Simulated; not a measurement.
# Co3Sn2S2: magnetic states, part 3 of 4

The task, for Co3Sn2S2: compare magnetic states; the runs are single point and relaxing cell and atoms.

DFT PBEsol+U, scalar-relativistic, plane waves, PAW. Earlier steps stand in the parts before.

## 5. Single point: moments ++−

Contents of input.yaml:

```yaml
crystal:
  lattice:
    - [2.678695, 1.5465452793, 4.3758]
    - [-2.678695, 1.5465452793, 4.3758]
    - [0.0, -3.0930905587, 4.3758]
  atoms:
    - { symbol: Co, position: [0.0, 0.0, 0.5], spin: 0.5 }
    - { symbol: Co, position: [0.5, 0.0, 0.0], spin: 0.5 }
    - { symbol: Co, position: [0.0, 0.5, 0.0], spin: -0.5 }
    - { symbol: Sn, position: [0.5, 0.5, 0.5] }
    - { symbol: Sn, position: [0.0, 0.0, 0.0] }
    - { symbol: S, position: [0.283, 0.283, 0.283] }
    - { symbol: S, position: [0.717, 0.717, 0.717] }
magnetization:
  spin_polarized: true
scf:
  occupations: { method: gaussian, width: 0.03 }
output:
  forces: true
  stress: true
  populations: true
  write_density: true
  write_potential: true
  elf: true
  volumetric_format: npy
hamiltonian:
  hubbard: { sites: [{ species: Co, l: d, u_eff: 2.0 }] }
  xc: pbesol
kpoints:
  mp_grid: { grid: [12, 12, 12] }
```

The run is started by

```sh
dft run input.yaml --threads 2 --pin off --max-ram 6144MiB --backend cpu --events-out ev --progress --plain --runs-dir out
```

The program printed:

```text
Warning: RAYON_NUM_THREADS=2 ignored (pool sized by the plan → 2); use --threads N
Co: projections on atomic orbitals take those of the free atom [Ne] 3s2 3p6 3d7 4s2, of charge +0.00 (hamiltonian.pseudopotentials.projection_atoms); the dataset's partial waves leave at most 1.4e-6 of an orbital's norm unspanned inside its sphere
Sn: projections on atomic orbitals take those of the free atom [Kr] 4d10 5s2 5p2, of charge +0.00 (hamiltonian.pseudopotentials.projection_atoms); the dataset's partial waves leave at most 5.0e-6 of an orbital's norm unspanned inside its sphere
S: projections on atomic orbitals take those of the free atom [Ne] 3s2 3p4, of charge +0.00 (hamiltonian.pseudopotentials.projection_atoms); the dataset's partial waves leave at most 1.6e-7 of an orbital's norm unspanned inside its sphere
Engine: dft, x86_64-unknown-linux-gnu
Pseudopotentials: kind: paw
Pseudopotential: Co, paw, valence charge 17, recommended cutoff 420 eV (normal), Co.paw
Pseudopotential: Sn, paw, valence charge 14, recommended cutoff 420 eV (normal), Sn.paw
Pseudopotential: S, paw, valence charge 6, recommended cutoff 420 eV (normal), S.paw
Functional definition: PBEsol
  exchange = pbesol_x
  correlation = pbesol_c
Crystal: 7 atoms, lattice volume = 108.766 Å³
Basis set: ecut = 420 eV, 2109 PW (Γ), exchange–correlation on 72×72×72 points (8 copies of the dense FFT grid, shifted against one another)
Bands: 56, of which v1, the nominal top of the filled ones, is band 46 counted from 1 (45 counted from 0)
Symmetry: 4 space group operations
Space group: C2/m (ITA 12), of the structure as read, at distance tolerance 4.8e-5 Å
Magnetic group: BNS 12.58 (UNI 65), of the structure as read, at distance tolerance 4.8e-5 Å
k-points: 476 of 1728
Non-local potential: Co, projectors of the file, l = 0: 3, l = 1: 2, l = 2: 3, l = 3: 1
Non-local potential: Sn, projectors of the file, l = 0: 2, l = 1: 2, l = 2: 2, l = 3: 2
Non-local potential: S, projectors of the file, l = 0: 2, l = 1: 2, l = 2: 2
PAW form: soft (Blöchl's): semilocal exchange-correlation on the pseudo side does not see the compensation charge
PAW frozen core: Co, regenerated for the run's functional, and the local potential with it (the file was generated under x = pbe(κ = 0.804, μ = 0.2195149727645171), c = pbe(β = 0.06672455060314922))
PAW frozen core: Sn, regenerated for the run's functional, and the local potential with it (the file was generated under x = pbe(κ = 0.804, μ = 0.2195149727645171), c = pbe(β = 0.06672455060314922))
PAW frozen core: S, regenerated for the run's functional, and the local potential with it (the file was generated under x = pbe(κ = 0.804, μ = 0.2195149727645171), c = pbe(β = 0.06672455060314922))
PAW one-centre angular grid: Co, 590 points (default); XC on 64 Gauss nodes
PAW one-centre angular grid: Sn, 590 points (default); XC on 64 Gauss nodes
PAW one-centre angular grid: S, 110 points (default); XC on 64 Gauss nodes
Initial density: superposition of atomic densities (chi_scale 0.1, normalization cell, long waves kept (reshape's long-wave potential 0.01 eV rms))
Starting moments: Σ|m| = 1.5 μB on 3 of 7 sites
Initial wavefunctions: pseudopotential atomic-orbital guess
Functional: x = pbesol(κ = 0.804, μ = 0.12345679012345678), c = pbesol(β = 0.046)
SCF iter   1: F=—  HF=-28958.347585 eV  |F-HF|=—  |Δ(HF+E_count)|=         —  Δρ=1.57e-1 (↑1.41e-1 ↓1.57e-1)  dr2=1.00e2  dr2_m=6.37e-1  M=0.142 μB ∫|m|=0.449 μB  β_m=0.30  ethr=3.10e-3  ⟨swp⟩=6.0  Hψ=202819  notcnv=0  defer=51
preconditioner: auto → Kerker (q_TF=auto, 2.648 Å⁻¹)  [metal: Δε(μ)=0.001 eV  Ē_g=12.895 eV  σ=0.030 eV  W_gap=0.02  n_scr=26 (ndim 8)  ℏωp=29.1 eV  f_vac=0.000  D(μ)=4.10/eV (n_scr^D=26)]
spin=Collinear: Kerker preconditioning applied to the charge; magnetization (m = ρ↑ − ρ↓) channel mixes plain (no charge-response kernel on spin).
SCF iter   2: F=—  HF=-28949.850936 eV  |F-HF|=—  |Δ(HF+E_count)|=    8.50e0  Δρ=6.04e-2 (↑5.83e-2 ↓6.04e-2)  dr2=7.90e0  dr2_m=4.28e-2  M=0.368 μB ∫|m|=0.961 μB  β_m=0.30  ethr=3.10e-3  ⟨swp⟩=3.2  Hψ=129969  notcnv=0  defer=2567
SCF iter   3: F=—  HF=-28948.384808 eV  |F-HF|=—  |Δ(HF+E_count)|=    1.47e0  Δρ=2.48e-2 (↑2.46e-2 ↓2.48e-2)  dr2=6.33e0  dr2_m=5.17e-2  M=0.292 μB ∫|m|=0.828 μB  β_m=0.30  ethr=3.10e-3  ⟨swp⟩=2.1  Hψ=102407  notcnv=0  defer=2598
SCF iter   4: F=—  HF=-28947.137226 eV  |F-HF|=—  |Δ(HF+E_count)|=    1.25e0  Δρ=3.18e-2 (↑2.51e-2 ↓3.18e-2)  dr2=2.83e0  dr2_m=3.67e-2  M=0.525 μB ∫|m|=1.129 μB  β_m=0.30  ethr=3.10e-3  ⟨swp⟩=3.1  Hψ=115156  notcnv=0  defer=2435
SCF iter   5: F=—  HF=-28947.017448 eV  |F-HF|=—  |Δ(HF+E_count)|=   1.20e-1  Δρ=2.29e-2 (↑1.60e-2 ↓2.29e-2)  dr2=1.21e0  dr2_m=4.44e-2  M=0.584 μB ∫|m|=1.081 μB  β_m=0.30  ethr=3.10e-3  ⟨swp⟩=2.0  Hψ=69141  notcnv=0  defer=2489
SCF iter   6: F=—  HF=-28946.956964 eV  |F-HF|=—  |Δ(HF+E_count)|=   6.05e-2  Δρ=1.02e-2 (↑5.74e-3 ↓1.02e-2)  dr2=1.37e-1  dr2_m=4.33e-2  M=0.646 μB ∫|m|=1.076 μB  β_m=0.30  ethr=1.33e-3  ⟨swp⟩=2.0  Hψ=58588  notcnv=0  defer=2503
SCF iter   7: F=—  HF=-28946.910307 eV  |F-HF|=—  |Δ(HF+E_count)|=   4.67e-2  Δρ=9.45e-3 (↑9.45e-3 ↓5.62e-3)  dr2=2.01e-2  dr2_m=4.74e-2  M=0.708 μB ∫|m|=1.085 μB  β_m=0.30  ethr=1.51e-4  ⟨swp⟩=2.1  Hψ=111795  notcnv=0  defer=2485
SCF iter   8: F=—  HF=-28946.938246 eV  |F-HF|=—  |Δ(HF+E_count)|=   2.79e-2  Δρ=1.06e-2 (↑1.06e-2 ↓4.28e-3)  dr2=3.15e-2  dr2_m=5.23e-2  M=0.775 μB ∫|m|=1.101 μB  β_m=0.30  ethr=2.21e-5  ⟨swp⟩=2.2  Hψ=80957  notcnv=0  defer=2485
SCF iter   9: F=—  HF=-28946.958747 eV  |F-HF|=—  |Δ(HF+E_count)|=   2.05e-2  Δρ=9.37e-3 (↑9.37e-3 ↓6.07e-3)  dr2=1.10e-2  dr2_m=5.84e-2  M=0.851 μB ∫|m|=1.133 μB  β_m=0.30  ethr=2.21e-5  ⟨swp⟩=2.0  Hψ=70763  notcnv=0  defer=2492
SCF iter  10: F=—  HF=-28946.969531 eV  |F-HF|=—  |Δ(HF+E_count)|=   1.08e-2  Δρ=8.09e-3 (↑8.09e-3 ↓7.95e-3)  dr2=5.21e-4  dr2_m=6.39e-2  M=0.924 μB ∫|m|=1.178 μB  β_m=0.30  ethr=1.21e-5  ⟨swp⟩=1.5  Hψ=58445  notcnv=0  defer=2492
[... 6 lines left out ...]
spin-set hold released at iteration 15 (site moments' squared step at or under half its running peak, from the soft ceiling on): the magnetisation degrees of freedom join the quasi-Newton model from the next iteration; the mixer history was flushed
[... 10 lines left out ...]
SCF iter  26: F=—  HF=-28947.026387 eV  |F-HF|=—  |Δ(HF+E_count)|=   7.23e-7  Δρ=5.32e-5 (↑5.27e-5 ↓5.32e-5)  dr2=9.88e-6  dr2_m=3.81e-8  M=1.000 μB ∫|m|=1.554 μB  β_m=0.77  ethr=3.36e-9  ⟨swp⟩=2.0  Hψ=64183  notcnv=0  defer=2681  recentre
SCF iter  27: F=—  HF=-28947.026387 eV  |F-HF|=—  |Δ(HF+E_count)|=   4.77e-7  Δρ=7.13e-6 (↑7.13e-6 ↓6.89e-6)  dr2=1.36e-7  dr2_m=1.47e-8  M=1.000 μB ∫|m|=1.554 μB  β_m=0.88  ethr=3.36e-9  ⟨swp⟩=2.0  Hψ=57503  notcnv=0  defer=2685
SCF iter  28: F=—  HF=-28947.026387 eV  |F-HF|=—  |Δ(HF+E_count)|=   5.51e-8  Δρ=1.04e-5 (↑1.04e-5 ↓9.09e-6)  dr2=2.79e-7  dr2_m=3.63e-9  M=1.000 μB ∫|m|=1.554 μB  β_m=0.88  ethr=1.10e-10  ⟨swp⟩=15.6  Hψ=362164  notcnv=0
SCF iter  29: F=—  HF=-28947.026387 eV  |F-HF|=—  |Δ(HF+E_count)|=   8.26e-9  Δρ=7.41e-6 (↑7.27e-6 ↓7.41e-6)  dr2=1.85e-7  dr2_m=1.13e-9  M=1.000 μB ∫|m|=1.554 μB  β_m=0.94  ethr=1.49e-10  ⟨swp⟩=2.0  Hψ=62858  notcnv=0
SCF iter  30: F=-28947.026387 eV  HF=-28947.026387 eV  |F-HF|=6.96e-9  |Δ(HF+E_count)|=   6.25e-9  Δρ=1.49e-6 (↑1.49e-6 ↓1.45e-6)  dr2=7.33e-9  dr2_m=1.49e-10  M=1.000 μB ∫|m|=1.554 μB  ethr=1.10e-10  ⟨swp⟩=6.0  Hψ=279330  notcnv=0
SCF 1 converged in 30 iterations: F = -28947.026387 eV  dr2 = 7.33e-9
Initial density: read from a saved state, or passed on in memory by an earlier SCF of this step, an earlier step, the calling program or the single point that the run made first
Starting moments: Σ|m| = 1.5 μB on 3 of 7 sites; this step starts from the density that it was given
Initial wavefunctions: those read from a saved state, or passed on in memory by an earlier step or the calling program
iter 1 solved again at ethr=8.05e-12 eV; its pass at ethr=1.10e-6 eV (dr2=7.33e-9 eV) is discarded
SCF iter   1: F=—  HF=-28947.026387 eV  |F-HF|=—  |Δ(HF+E_count)|=         —  Δρ=1.49e-6 (↑1.49e-6 ↓1.45e-6)  dr2=7.33e-9  dr2_m=1.49e-10  M=1.000 μB ∫|m|=1.554 μB  ethr=8.05e-12  ⟨swp⟩=1.0  Hψ=216211  notcnv=0
preconditioner: auto → Kerker (q_TF=auto, 2.648 Å⁻¹)  [metal: Δε(μ)=0.000 eV  Ē_g=12.719 eV  σ=0.030 eV  W_gap=0.00  n_scr=26 (ndim 8)  ℏωp=29.1 eV  f_vac=0.000  D(μ)=2.03/eV (n_scr^D=14)]
spin=Collinear: Kerker preconditioning applied to the charge; magnetization (m = ρ↑ − ρ↓) channel mixes plain (no charge-response kernel on spin).
SCF iter   2: F=—  HF=-28947.026387 eV  |F-HF|=—  |Δ(HF+E_count)|=   1.24e-7  Δρ=2.78e-5 (↑2.48e-5 ↓2.78e-5)  dr2=2.67e-6  dr2_m=4.65e-9  M=1.000 μB ∫|m|=1.554 μB  β_m=0.30  ethr=8.05e-12  ⟨swp⟩=5.0  Hψ=136168  notcnv=0
SCF iter   3: F=—  HF=-28947.026387 eV  |F-HF|=—  |Δ(HF+E_count)|=   1.63e-7  Δρ=4.30e-5 (↑3.99e-5 ↓4.30e-5)  dr2=5.76e-6  dr2_m=8.12e-9  M=1.000 μB ∫|m|=1.554 μB  β_m=0.21  ethr=8.05e-12  ⟨swp⟩=3.0  Hψ=122805  notcnv=0
SCF iter   4: F=-28947.026387 eV  HF=-28947.026387 eV  |F-HF|=6.40e-9  |Δ(HF+E_count)|=   2.86e-7  Δρ=8.41e-7 (↑8.41e-7 ↓8.40e-7)  dr2=6.61e-9  dr2_m=1.05e-10  M=1.000 μB ∫|m|=1.554 μB  ethr=8.05e-12  ⟨swp⟩=1.0  Hψ=168111  notcnv=0
SCF 2 converged in 4 iterations: F = -28947.026387 eV  dr2 = 6.61e-9
WARN: the run takes no state from an SCF towards Hund's moment on open shells that bore less, with the run's symmetry operations kept: the memory left no room for the minimisation of its SCF, so that no field was tried
SCF converged after 30 iterations
Magnetization: 1.0000 μB (46.0000 up, 45.0000 down)
Absolute magnetization: 1.5535 μB (∫|ρ↑−ρ↓|, with the PAW one-centre terms)
Spin contamination: 0.0801 ħ² per cell (⟨S²⟩ above its minimum at these occupations)
Per-site moments (μB) at R_I (Å): [(0.4120993999359349, 0.8965592607976396), (0.4120993999359346, 0.8965592607976396), (0.4121236746210011, 0.8965592607994927), (-0.023704992169746548, 1.1049616875017223), (-0.025805298395167285, 1.105215885745392), (-0.011968987305786079, 0.8965592607976396), (-0.011968987305786178, 0.8965592607976399)]
Free energy (F): -28947.026387 eV
Harris-Foulkes:  -28947.026387 eV  (|F-HF|=6.96e-9)
Internal energy: -28947.025472 eV  (E = F + TS)
E sigma→0 (E₀):  -28947.025929 eV
Entropy (-TS):   -0.000915 eV (-0.131 meV/atom)
Fermi energy:    13.741789 eV
--- Per-component energies (eV) ---
  E_band       = -971.151922
  E_kinetic    = 1960.258822
  E_local      = -13421.559457  (includes V_loc(G=0)·N_el)
  E_nonlocal   = 1383.056394
  E_hartree    = 6157.689634
  E_xc         = -1425.064884
  E_vxc        = -984.115402  (∫ρ·V_xc dr)
  E_hubbard    = 4.175560  (on-site DFT+U / exact-exchange correction)
  E_vhub       = -15.808057  (the Hubbard potential's part of the band-sum identity)
  E_paw        = -13762.593912  (= ΣΔE_a)
  E_vpaw       = -2208.363518  (= ΣTr[D̂ρ^β])
  E_aug_tail   = 0.000252  (compensation charges beyond the density's cutoff)
  E_ewald      = -9844.246716
  E_core_change = 1.258836  (= ΣΔE_core)
  E_smearing   = -0.000915  (= −TS)
  E_closure    = -0.000000  (closes the sum)
  Σ components = -28947.026387   (vs F -28947.026387, Δ=0.00e0)
--- Forces (eV/Å), atoms counted from 1 ---
  atom   1  Co    -0.00000000     0.00000000     0.00000000
  atom   2  Co     0.00000000    -0.00000000     0.00000000
  atom   3  Co     0.00000000    -0.00000000     0.00000000
  atom   4  Sn     0.00000000     0.00000000    -0.00000000
  atom   5  Sn     0.00000000     0.00000000     0.00000000
  atom   6  S     -0.00000196     0.00000113    -0.77057918
  atom   7  S      0.00000196    -0.00000113     0.77057918
  max |Σ_I F_I| component: 0.00e0 eV/Å
--- Stress (GPa, compression-positive) ---
       -5.058115       0.000009       0.000031
        0.000009      -5.058104      -0.000018
        0.000032      -0.000018      -6.544338
  P = ⅓ Tr σ = -5.5535 GPa (-55.535 kbar)
--- Band table (eV; the first three rows and the last of 952) ---
  k-point 0 ↑: bands = ["-80.4413", "-80.4302", "-80.4302", "-44.3216", "-44.2567", "-44.2567", "-43.7470", "-43.7470", "-43.7257", "-43.7019", "-43.6713", "-43.6713", "-7.7605", "-7.7605", "-7.7035", "-7.6800", "-7.6800", "-7.6284", "-7.6032", "-7.6032", "-7.5195", "-7.5195", "-1.2317", "0.6849", "5.4103", "7.0705", "7.6489", "7.7827", "7.7827", "9.0365", "9.9602", "9.9602", "10.7067", "10.7068", "11.2503", "11.3147", "11.3147", "11.3442", "11.5659", "11.5659", "12.2700", "12.2700", "12.3755", "12.6566", "12.6567", "13.1231", "13.6830", "13.6831", "13.8615", "14.5089", "17.2947", "17.2947", "17.7495", "17.7495", "18.1085", "22.4248"]
  k-point 1 ↑: bands = ["-80.4411", "-80.4303", "-80.4301", "-44.3206", "-44.2576", "-44.2567", "-43.7469", "-43.7463", "-43.7250", "-43.7025", "-43.6723", "-43.6715", "-7.7602", "-7.7601", "-7.7029", "-7.6792", "-7.6789", "-7.6284", "-7.6039", "-7.6038", "-7.5196", "-7.5191", "-1.1996", "0.6549", "5.3971", "6.9956", "7.6459", "7.7710", "7.7932", "9.0432", "9.8776", "10.0199", "10.7032", "10.7107", "11.1351", "11.1891", "11.2704", "11.4401", "11.6063", "11.6245", "12.2809", "12.3126", "12.3782", "12.6775", "12.6898", "13.1598", "13.7186", "13.7210", "14.0225", "14.5673", "17.1198", "17.1665", "17.7738", "17.9845", "18.2190", "22.2376"]
  k-point 2 ↑: bands = ["-80.4405", "-80.4308", "-80.4301", "-44.3176", "-44.2603", "-44.2566", "-43.7466", "-43.7441", "-43.7229", "-43.7044", "-43.6752", "-43.6720", "-7.7596", "-7.7590", "-7.7012", "-7.6769", "-7.6758", "-7.6284", "-7.6057", "-7.6053", "-7.5198", "-7.5182", "-1.1050", "0.5660", "5.3626", "6.7405", "7.6249", "7.8271", "7.8765", "9.0348", "9.6596", "10.1211", "10.6834", "10.7151", "10.9208", "11.0521", "11.1957", "11.5724", "11.6919", "11.7018", "12.3009", "12.3773", "12.3938", "12.6921", "12.7671", "13.2903", "13.7166", "13.8403", "14.5248", "14.7476", "16.7495", "16.9773", "17.7420", "18.4678", "18.6185", "21.7408"]
  k-point 475 ↓: bands = ["-79.9386", "-79.9271", "-79.9270", "-43.8381", "-43.7807", "-43.7807", "-43.2689", "-43.2339", "-43.2339", "-43.1893", "-43.1893", "-43.1735", "-7.7613", "-7.7613", "-7.7060", "-7.6664", "-7.6664", "-7.6336", "-7.6204", "-7.6204", "-7.5359", "-7.5359", "-0.3991", "-0.0968", "4.6368", "6.1860", "8.2557", "8.2557", "8.7209", "8.7209", "8.9767", "9.7962", "10.0708", "10.7349", "10.7349", "11.7685", "11.7686", "11.9448", "12.4959", "12.4959", "12.6321", "12.8949", "12.8949", "13.5329", "13.5329", "14.4225", "14.6651", "14.6652", "15.4775", "16.4642", "17.4863", "17.4863", "17.9958", "20.0622", "20.0622", "20.0850"]
Occupation matrices written to <dir>
--- Löwdin populations: 7 sites ---
  site symbol       q [e]    m [muB]
     0     Co     16.6365     0.4102
     1     Co     16.6365     0.4102
     2     Co     16.6364     0.4102
     3     Sn     14.0389    -0.0794
     4     Sn     13.9976    -0.0819
     5      S      6.1623    -0.0081
     6      S      6.1623    -0.0081
  spilling = 0.008016 (of n_electrons = 91.000000)
```

Wall time 10 min (2 threads of Intel Xeon Platinum 8375C at 2.90GHz (Ice Lake), shared host); peak memory 4.8 GiB.

Per atom:

```csv
atom,moment in the atom's sphere (μB),Löwdin electrons
Co1,0.41,16.64
Co2,0.41,16.64
Co3,0.41,16.64
Sn4,-0.02,14.04
Sn5,-0.03,14.00
S6,-0.01,6.16
S7,-0.01,6.16
```

The Löwdin counts miss 0.73 of the 91 electrons, which the atomic orbitals do not span, so they are no charges.

Axes a, b and c in the maps are those of this run's conventional cell (a, b, c = 5.357, 5.357, 13.127 Å).

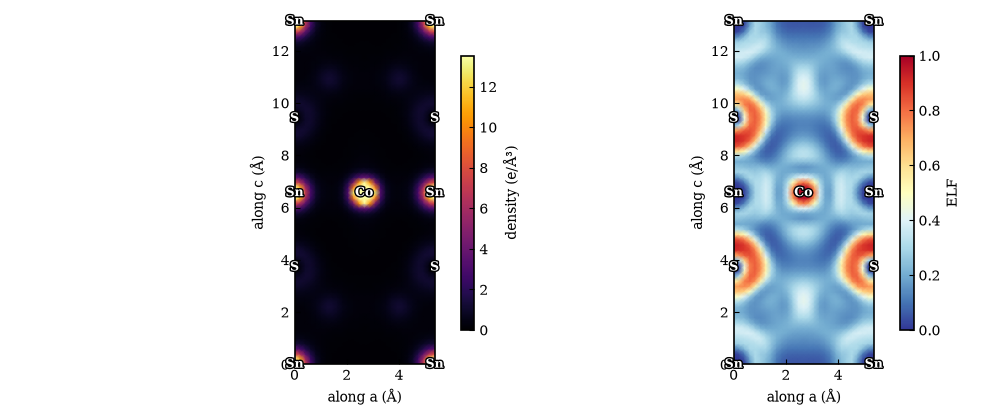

Density (left) and ELF (right) in a lattice plane of the grid's cell (edges 5.36 and 13.13 Å, at 0.000 of the third edge), which holds Co and Sn and S. Only atoms in the plane are labelled; the density scale stops at 13.53 e/Å³. Both are smooth fields of the valence electrons: close to the nuclei they are not physical.

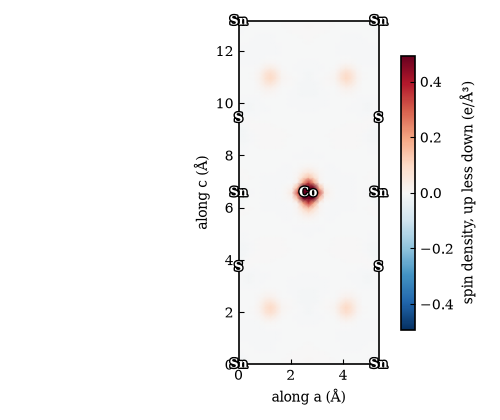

Spin density in a lattice plane of the grid's cell (edges 5.36 and 13.13 Å, at 0.000 of the third edge), which holds Co and Sn and S.

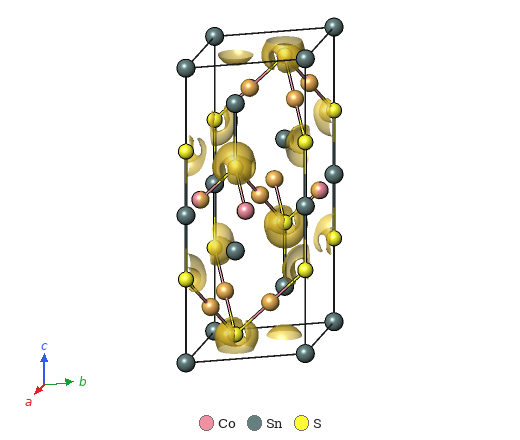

Surface of ELF = 0.80, drawn in one cell.

Maxima of ELF outside the ion cores: 0.92 in the shell around S, 0.9 Å from S; 0.86 beside S, off the lines to its neighbours, 0.8 Å from S; 0.86 on the S–Co line, 0.8 Å from S.

(Continued in part 4 of 4.)
